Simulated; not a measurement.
## Ir$_{12}$CO: 6 runs along one coordinate

System: Ir$_{12}$CO (slab, 14 atoms in the cell).
Method: DFT PBE, scalar-relativistic, plane waves, PAW, PAW set soft_1, no spin polarisation.

The 6 runs differ only in the geometry, by a shift of atoms along one path in a fixed cell. The shift s is measured from run 4: C13 moves along the Cartesian direction (0.00, 0.00, −1.00), and O14 with it in fixed proportion. The structure derives from an entry of the Crystallography Open Database.

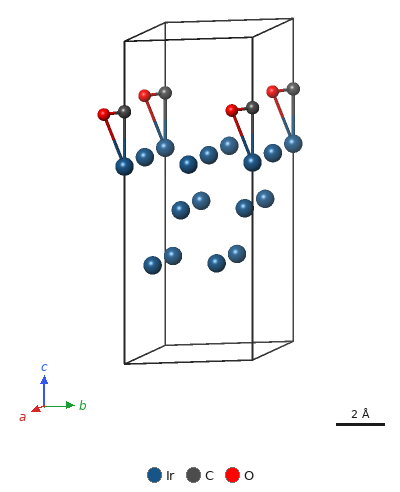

Figure 1. The structure of run 4 (ball-and-stick view of the cell of the calculation, with the vacuum cut short, seen slightly off an axis). An atom can appear more than once, as a periodic image.

### Input of run 4
```yaml
crystal:
  lattice:
    - [5.4735201746, 0.0, 0.0]
    - [-2.7367600873, 4.7402075193, 0.0]
    - [0.0, 0.0, 22.3425801345]
  atoms:
    - { symbol: Ir, position: [0.3333333333, 0.1666666667, 0.1790303526] }
    - { symbol: Ir, position: [0.3333333333, 0.6666666667, 0.1790303526] }
    - { symbol: Ir, position: [0.8333333333, 0.1666666667, 0.1790303526] }
    - { symbol: Ir, position: [0.8333333333, 0.6666666667, 0.1790303526] }
    - { symbol: Ir, position: [0.1666666667, 0.3333333333, 0.2762134047] }
    - { symbol: Ir, position: [0.1666666667, 0.8333333333, 0.2762134047] }
    - { symbol: Ir, position: [0.6666666667, 0.3333333333, 0.2762134047] }
    - { symbol: Ir, position: [0.6666666667, 0.8333333333, 0.2762134047] }
    - { symbol: Ir, position: [0.0, 0.0, 0.3733937658] }
    - { symbol: Ir, position: [0.0, 0.5, 0.3733937658] }
    - { symbol: Ir, position: [0.5, 0.0, 0.3733937658] }
    - { symbol: Ir, position: [0.5, 0.5, 0.3733937658] }
    - { symbol: C, position: [0.0, 0.0, 0.4772313703] }
    - { symbol: O, position: [0.1223575123, -0.1223575123, 0.4772313703] }
basis:
  ecutwfc: 420
kpoints:
  mp_grid: { grid: [6, 6, 1] }
hamiltonian:
  xc: pbe
  pseudopotentials: { kind: paw, paw: { folder: soft_1 } }
scf:
  occupations: { method: gaussian, width: 0.1 }
output:
  forces: true
  eigenvalues: true
efield:
  axis: 3
  dipole_correction: true
  ramp_width: 0.04
```

Command:
```bash
dft run input.yaml --threads 4 --pin off --max-ram 12288MiB --backend cpu --events-out ev --progress --plain --runs-dir out
```

Run 5 differs from it as follows:
```diff
-    - { symbol: C, position: [0.0, 0.0, 0.4772313703] }
-    - { symbol: O, position: [0.1223575123, -0.1223575123, 0.4772313703] }
+    - { symbol: C, position: [0.0, 0.0, 0.4673847009] }
+    - { symbol: O, position: [0.1223575123, -0.1223575123, 0.4673847009] }
```

### Results, with one run withheld

```csv
run,shift s of C13 (Å),"free energy per atom, from the lowest run given (meV)",force along the path (eV/Å)
1,−1.1100,0.00,−0.133
2,−0.6100,8.48,−0.364
3,−0.2600,20.11,−0.572
4,0.0000,33.28,−0.923
5,0.2200,?,?
6,0.4400,114.84,−6.157
```

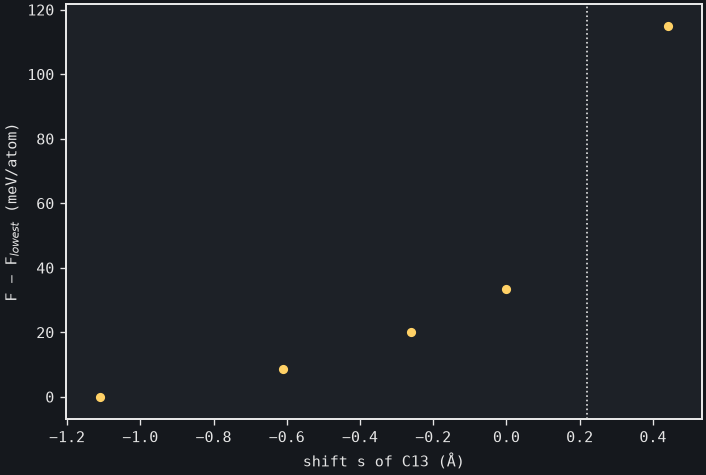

Figure 2. Free energy per atom of the runs given; the dotted line marks run 5.

Fit the runs given and predict run 5.

A cubic polynomial in the coordinate, fitted to the 5 runs given, misses them by at most 2.96 meV per atom. With x = s + 0.3080, it reads F = 15.304 + 34.5 x + 77 x² + 72.466 x³ (meV per atom). At run 5 it gives 65.65 meV per atom, and the run itself gives 55.19. The slope of the fit gives a force −dF/ds of −2.470 eV/Å along the path (summed over the atoms that move), and the printed forces give −2.134 eV/Å. The fit has no minimum inside this range. The fit misses that run by 10.46 meV per atom.

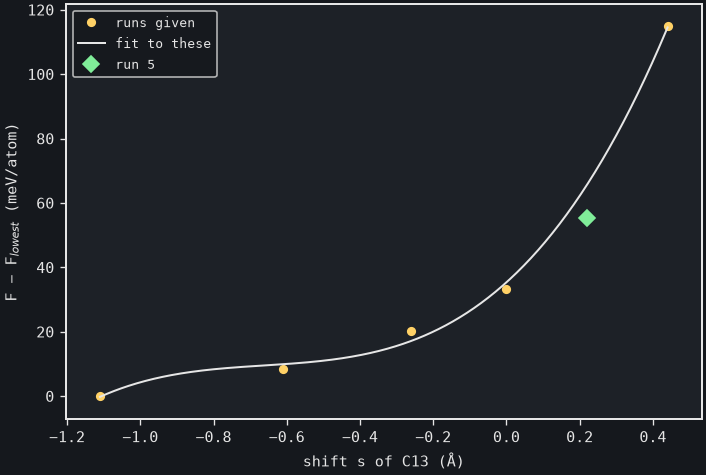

Figure 3. The fit and the withheld run.

### Output, shortened to warnings, some set-up lines, iterations and results (run 5)
```
Basis set: ecut = 420 eV, 11277 PW (Γ), exchange–correlation on 80×80×300 points (8 copies of the dense FFT grid, shifted against one another)
Symmetry: 2 space group operations
k-points: 13 of 36 (time reversal used)
Initial density: superposition of atomic densities (neutral atoms: chi_scale 0, normalization atom)
[...]
SCF iter   1: F=—  HF=-144052.482442 eV  |F-HF|=—  |Δ(HF+E_count)|=         —  Δρ=3.58e-2  dr2=8.25e0  ethr=3.10e-3  p=0.000 e·Å  D=1.28e-9 V/Å  ΔV_dip=-0.00 eV  …
SCF iter   2: F=—  HF=-144052.540201 eV  |F-HF|=—  |Δ(HF+E_count)|=   5.78e-2  Δρ=2.98e-2  dr2=1.02e1  ethr=3.10e-3  p=0.089 e·Å  D=2.78e-2 V/Å  ΔV_dip=-0.62 eV  …
SCF iter   3: F=—  HF=-144050.323694 eV  |F-HF|=—  |Δ(HF+E_count)|=    2.22e0  Δρ=6.43e-3  dr2=3.86e-1  ethr=3.10e-3  p=0.070 e·Å  D=2.18e-2 V/Å  ΔV_dip=-0.49 eV  …
SCF iter   4: F=—  HF=-144050.262574 eV  |F-HF|=—  |Δ(HF+E_count)|=   6.11e-2  Δρ=1.92e-3  dr2=3.52e-2  ethr=1.81e-4  p=0.063 e·Å  D=1.98e-2 V/Å  ΔV_dip=-0.44 eV  …
SCF iter   5: F=—  HF=-144050.266225 eV  |F-HF|=—  |Δ(HF+E_count)|=   3.65e-3  Δρ=6.96e-4  dr2=3.58e-3  ethr=1.65e-5  p=0.061 e·Å  D=1.90e-2 V/Å  ΔV_dip=-0.42 eV  …
SCF iter   6: F=—  HF=-144050.267464 eV  |F-HF|=—  |Δ(HF+E_count)|=   1.24e-3  Δρ=2.52e-4  dr2=1.17e-3  ethr=1.67e-6  p=0.058 e·Å  D=1.82e-2 V/Å  ΔV_dip=-0.41 eV  …
SCF iter   7: F=—  HF=-144050.267476 eV  |F-HF|=—  |Δ(HF+E_count)|=   1.22e-5  Δρ=9.78e-5  dr2=7.88e-5  ethr=5.46e-7  p=0.057 e·Å  D=1.78e-2 V/Å  ΔV_dip=-0.40 eV  …
SCF iter   8: F=—  HF=-144050.268053 eV  |F-HF|=—  |Δ(HF+E_count)|=   5.77e-4  Δρ=2.87e-5  dr2=1.25e-5  ethr=3.68e-8  p=0.056 e·Å  D=1.75e-2 V/Å  ΔV_dip=-0.39 eV  …
SCF iter   9: F=—  HF=-144050.268062 eV  |F-HF|=—  |Δ(HF+E_count)|=   9.14e-6  Δρ=9.31e-6  dr2=1.07e-6  ethr=5.82e-9  p=0.056 e·Å  D=1.74e-2 V/Å  ΔV_dip=-0.39 eV  …
SCF iter  10: F=—  HF=-144050.268063 eV  |F-HF|=—  |Δ(HF+E_count)|=   5.86e-7  Δρ=3.22e-6  dr2=1.96e-7  ethr=4.98e-10  p=0.056 e·Å  D=1.74e-2 V/Å  ΔV_dip=-0.39 eV  …
SCF iter  11: F=-144050.268064 eV  HF=-144050.268063 eV  |F-HF|=2.29e-7  |Δ(HF+E_count)|=   4.76e-7  Δρ=1.30e-6  dr2=2.40e-8  ethr=4.67e-11  p=0.056 e·Å  D=1.73e-2 V/Å  …
SCF 1 converged in 11 iterations: F = -144050.268064 eV  dr2 = 2.40e-8
SCF converged after 11 iterations
Free energy (F): -144050.268064 eV
Harris-Foulkes:  -144050.268063 eV  (|F-HF|=2.29e-7)
Internal energy: -144050.190405 eV  (E = F + TS)
E sigma→0 (E₀):  -144050.229234 eV
Entropy (-TS):   -0.077659 eV (-5.547 meV/atom)
Fermi energy:    4.247723 eV
Dipole field:    D = 0.017338 V/Å  (p = 0.055542 e·Å, saw-weighted, corrected)
Work function:   Φ+ = 4.9792 eV   Φ− = 5.3665 eV
Levels:          The Fermi level and band energies are counted from a zero that moves with the ramp; work functions are not
--- Per-component energies (eV) ---
  E_band       = -5370.669500
  E_kinetic    = 6713.901587
  E_local      = -300469.445756  (includes V_loc(G=0)·N_el)
  E_nonlocal   = 2360.198342
  E_hartree    = 146324.741158
  E_xc         = -2867.127504
  E_vxc        = -3209.569405  (∫ρ·V_xc dr)
  E_paw        = -111444.765437  (= ΣΔE_a)
  E_vpaw       = -3418.339391  (= ΣTr[D̂ρ^β])
  E_aug_tail   = 0.005020  (compensation charges beyond the density's cutoff)
  E_efield     = 0.000481  (sawtooth field / dipole correction)
  E_vefield    = 3.156139  (∫n·V_field dr)
  E_ewald      = 115332.301702
  E_smearing   = -0.077659  (= −TS)
  E_closure    = -0.000000  (closes the sum)
  Σ components = -144050.268064   (vs F -144050.268064, Δ=0.00e0)
--- Forces (eV/Å), atoms counted from 1 ---
  atom   1  Ir    -0.12312315    -0.03234663     0.06100989
  atom   2  Ir     0.03427676    -0.01978970    -0.12446553
  atom   3  Ir     0.10228578    -0.05905472     0.06787953
  atom   4  Ir    -0.03354857     0.12280109     0.06100989
  atom   5  Ir    -0.04021116     0.08997063    -0.11596464
  atom   6  Ir     0.23029235    -0.13295935    -0.28531111
  atom   7  Ir    -0.01195060     0.00689968    -0.03630929
  atom   8  Ir    -0.09802243    -0.01016143    -0.11596464
  atom   9  Ir    -0.81276050     0.46924749    -0.29790116
  atom  10  Ir    -0.05270262    -0.34731585    -0.53323438
  atom  11  Ir     0.27443304     0.21929973    -0.53323438
  atom  12  Ir     0.09043396    -0.05221207    -0.28098726
  atom  13  C     -1.12018833     0.64674103    -0.15994984
  atom  14  O      1.56078139    -0.90111756     2.29346651
  max |Σ_I F_I| component: 4.36e-5 eV/Å
```

Notes: Spin–orbit coupling is left out, which matters for Ir.

Timing: 6 timed runs behind this (PBE single point; inputs of 14 atoms) needed 48 to 49 s of wall time each (median 48 s), on 4 threads of Arm Neoverse N1. The hosts were shared with other jobs. The program was a development build.
